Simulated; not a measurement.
# BC+ (singlet): the correlation ladder at distance B1–C2 = 2.417 Å, cc-pVDZ, part 2 of 2

Gaussian basis; cc-pVDZ, core rule «outside noble gas», up to 2 orbitals frozen. Earlier steps stand in the parts before.

## (12) CASSCF and MRCISD+Q, 6 electrons in 8 orbitals

in.yaml

```yaml
crystal:
  periodic: [false, false, false]
  atoms:
    - {symbol: B, position_ang: [0.000000, 0.000000, 0.000000]}
    - {symbol: C, position_ang: [0.000000, 0.000000, 2.417000]}
basis:
  gaussian: {orbitals: cc-pVDZ}
total_charge: 1
correlation: {method: fic_mrcisd_q, electrons: outside_noble_gas, active_space: {window: {electrons: 6, orbitals: 8}, shells: [{species: B, l: s, shell: 2}, {species: B, l: p, shell: 2}, {species: C, l: s, shell: 2}, {species: C, l: p, shell: 2}]}}
```

On the command line:

```sh
$ dft run in.yaml --threads 1 --pin off --events-out ev --progress --plain --max-ram 2393MiB
```

Log, shortened:

```text
Functional definition: HF
  name "HF"
  cite "Fock, Z. Phys. 61, 126 (1930) doi:10.1007/BF01340294"
  parent pbe
[...]
488 factors; integrals over basis functions are off by at most 1.2e-7 eV
[...]
mean field -1683.77319017 eV, -61.8775234365 hartree, gradient 1.6e-6 eV, S^2 0.000000; 8 other end points of the search recorded, 0 dependent functions left out; unrestricted orbitals would lower it
reference -1683.77319017 eV, -61.8775234365 hartree; 5, 5 occupied and 23, 23 virtual orbitals, 488 factors
state -1686.79431842 eV, -61.9885478515 hartree
contracted CI cycle   1: correlation 0.00000000 eV, 0.0000000000 hartree, residual 9.01e0 eV
contracted CI cycle   2: correlation -1.47108769 eV, -0.0540614755 hartree, residual 2.25e0 eV
contracted CI cycle   3: correlation -1.54605684 eV, -0.0568165407 hartree, residual 4.38e-1 eV
contracted CI cycle   4: correlation -1.54918520 eV, -0.0569315060 hartree, residual 1.05e-1 eV
contracted CI cycle   5: correlation -1.54937177 eV, -0.0569383625 hartree, residual 2.66e-2 eV
contracted CI cycle   6: correlation -1.54938361 eV, -0.0569387973 hartree, residual 6.35e-3 eV
contracted CI cycle   7: correlation -1.54938431 eV, -0.0569388233 hartree, residual 1.66e-3 eV
contracted CI cycle   8: correlation -1.54938436 eV, -0.0569388250 hartree, residual 4.33e-4 eV
state -1686.79431842 eV, -61.9885478515 hartree; corrected -1688.39472330 eV, -62.0473616462 hartree
Total energy: -1688.39472330 eV, -62.0473616462 hartree
Checks for a lower state left out: starts, orbital_swaps
```

Wall time 1.7 s (1 thread of Arm Neoverse V2, shared host).

From the report: 792 determinants; active occupations 1.95, 1.88, 1.83, 0.07, 0.07, 0.07, 0.06, 0.06.

## (13) CASSCF and NEVPT2, 6 electrons in 8 orbitals

in.yaml

```yaml
crystal:
  periodic: [false, false, false]
  atoms:
    - {symbol: B, position_ang: [0.000000, 0.000000, 0.000000]}
    - {symbol: C, position_ang: [0.000000, 0.000000, 2.417000]}
basis:
  gaussian: {orbitals: cc-pVDZ}
total_charge: 1
correlation: {method: sc_nevpt2, electrons: outside_noble_gas, active_space: {window: {electrons: 6, orbitals: 8}, shells: [{species: B, l: s, shell: 2}, {species: B, l: p, shell: 2}, {species: C, l: s, shell: 2}, {species: C, l: p, shell: 2}]}}
```

Same command.

Log, shortened:

```text
Functional definition: HF
  name "HF"
  cite "Fock, Z. Phys. 61, 126 (1930) doi:10.1007/BF01340294"
  parent pbe
[...]
488 factors; integrals over basis functions are off by at most 1.2e-7 eV
[...]
mean field -1683.77319017 eV, -61.8775234365 hartree, gradient 1.6e-6 eV, S^2 0.000000; 8 other end points of the search recorded, 0 dependent functions left out; unrestricted orbitals would lower it
reference -1683.77319017 eV, -61.8775234365 hartree; 5, 5 occupied and 23, 23 virtual orbitals, 488 factors
state -1686.79431842 eV, -61.9885478515 hartree
state -1686.79431842 eV, -61.9885478515 hartree; corrected -1687.95802816 eV, -62.0313133958 hartree
Total energy: -1687.95802816 eV, -62.0313133958 hartree
Checks for a lower state left out: starts, orbital_swaps
```

Run time: 1.1 s. Hardware: 1 thread of Arm Neoverse V2, shared host.

From the report: 792 determinants; active occupations 1.95, 1.88, 1.83, 0.07, 0.07, 0.07, 0.06, 0.06.

## (14) Full CI

in.yaml

```yaml
crystal:
  periodic: [false, false, false]
  atoms:
    - {symbol: B, position_ang: [0.000000, 0.000000, 0.000000]}
    - {symbol: C, position_ang: [0.000000, 0.000000, 2.417000]}
basis:
  gaussian: {orbitals: cc-pVDZ}
total_charge: 1
correlation: {method: fci, electrons: outside_noble_gas}
```

The command is unchanged.

Log, shortened:

```text
Functional definition: HF
  name "HF"
  cite "Fock, Z. Phys. 61, 126 (1930) doi:10.1007/BF01340294"
  parent pbe
[...]
488 factors; integrals over basis functions are off by at most 1.2e-7 eV
[...]
mean field -1683.77319017 eV, -61.8775234365 hartree, gradient 1.6e-6 eV, S^2 0.000000; 8 other end points of the search recorded, 0 dependent functions left out; unrestricted orbitals would lower it
determinant -1683.77319017 eV, -61.8775234365 hartree, with singles and doubles -1688.29810770 eV, -62.0438110885 hartree
determinant -1682.47578569 eV, -61.8298447012 hartree, with singles and doubles -1687.09366800 eV, -61.9995487460 hartree
unrestricted determinant -1685.13096956 eV, -61.9274209084 hartree, S^2 1.1319
2 core orbitals not correlated: weight in the atoms' cores, before any rotation towards them, 1.000 or more for the frozen orbitals, at most 0.000 for the correlated occupied ones
reference -1683.77319017 eV, -61.8775234365 hartree; 3, 3 occupied and 23, 23 virtual orbitals, 488 factors
state -1688.49091970 eV, -62.0508967986 hartree
Total energy: -1688.49091970 eV, -62.0508967986 hartree
```

It took 12 s on 1 thread of Arm Neoverse V2, shared host.

From the report: 1,690,944 determinants, symmetry A1.

## (15) Natural occupations

Natural occupations of the FCI state about the gap (report; correlated orbitals 1 to 10): 1.919, 1.861, 1.758, 0.107, 0.107, 0.083, 0.059, 0.059, 0.008, 0.007. The count of effectively unpaired electrons, Σ n²(2 − n)², is 0.41; a single determinant of this spin has 0.

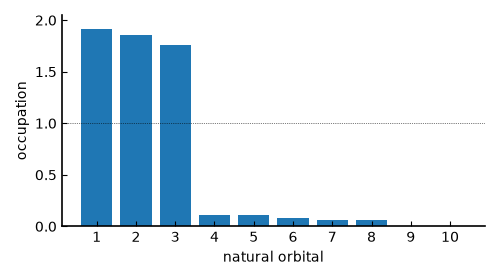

Natural occupations of the FCI state.

## (16) All levels against the top one

The yardstick is full CI for this spin, exact in this basis with these frozen cores. Rows without a time come out of other runs: HF, MP2 and CCSD of CCSD(T), CCSDT of CCSDT(Q), CASSCF and MRCISD of the multireference runs. The times of RCCSD(T) include forces.

Differences are taken before rounding.

| method | energy from the lowest RHF (kJ/mol) | from FCI (kJ/mol) | time |
| --- | --- | --- | --- |
| RHF | 0.0 | +455.2 |  |
| RMP2 | -288.3 | +166.8 |  |
| CISD | -400.6 | +54.6 | 0.45 s |
| RCCSD | -437.3 | +17.9 |  |
| RCCSD(T) | -449.1 | +6.1 | 0.72 s |
| BCCD(T) | -449.1 | +6.1 | 0.66 s |
| RCCSDT | -452.5 | +2.7 |  |
| RCCSDT(Q) | -454.1 | +1.1 | 1.1 s |
| RCCSDTQ | -455.1 | +0.1 | 13 s |
| CASSCF pair | -64.2 | +391.0 |  |
| NEVPT2 pair | -309.3 | +145.9 | 0.3 s |
| CASSCF valence | -291.5 | +163.7 |  |
| NEVPT2 valence | -403.8 | +51.4 | 1.1 s |
| MRCISD valence | -441.0 | +14.2 |  |
| MRCISD+Q valence | -445.9 | +9.3 | 1.7 s |
| FCI | -455.2 | 0 | 12 s |

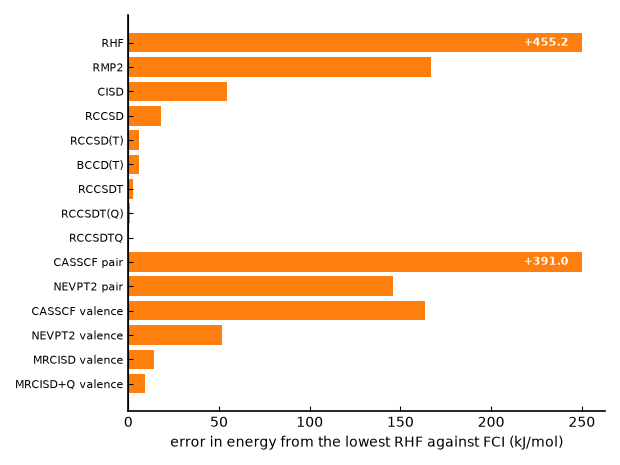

How far each level lands from FCI. Bars with a number in them are cut short.

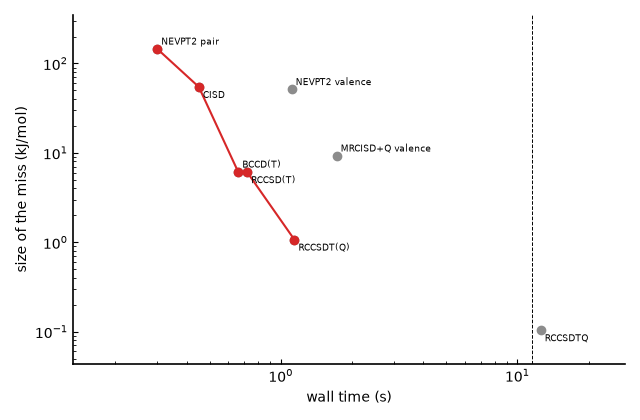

Miss against cost. Red marks the levels that no quicker level drawn beats (of those quicker than the yardstick), and the dashed line is the time of FCI. Times are from a shared host.

Not comparable, so not listed: CASSCF and MRCISD+Q, 2 electrons in 2 orbitals (they don't share determinant, frozen orbitals or solution with the rows shown, or repeat one).

Left out of the table: UHF, UMP2, UCCSD, UCCSD(T), UCCSDT, UCCSDT(Q) (another determinant or state than the rows shown).

## (17) Results

What follows sums up all 2 parts.

| quantity | value |
| --- | --- |
| FCI below the RHF energy | -4.7177 eV |
| RMP2 from FCI | +166.8 kJ/mol |
| RCCSD from FCI | +17.9 kJ/mol |
| RCCSD(T) from FCI | +6.1 kJ/mol |
| RCCSDT(Q) from FCI | +1.1 kJ/mol |
| NEVPT2 pair from FCI | +145.9 kJ/mol |
| NEVPT2 valence from FCI | +51.4 kJ/mol |
| MRCISD+Q valence from FCI | +9.3 kJ/mol |
| levels within 1 kcal/mol (43 meV) | RCCSDT, RCCSDT(Q), RCCSDTQ |
| T1 diagnostic | 0.024 |
| effectively unpaired electrons | 0.41 |

In words: RCCSD(T) misses by +6.1 kJ/mol, 1.3 % of the correlation energy. The occupations show some static correlation. Of the multireference levels listed MRCISD+Q valence comes nearest in total energy (+9.3 kJ/mol), which doesn't show that its space is the better one. These misses are within one basis, not against nature.

For cost: RCCSDT(Q) gets within 1.1 kJ/mol in 1.1 s, where FCI took 12 s; the quickest level in the cost chart, NEVPT2 pair, takes 0.3 s and misses by 145.9 kJ/mol.
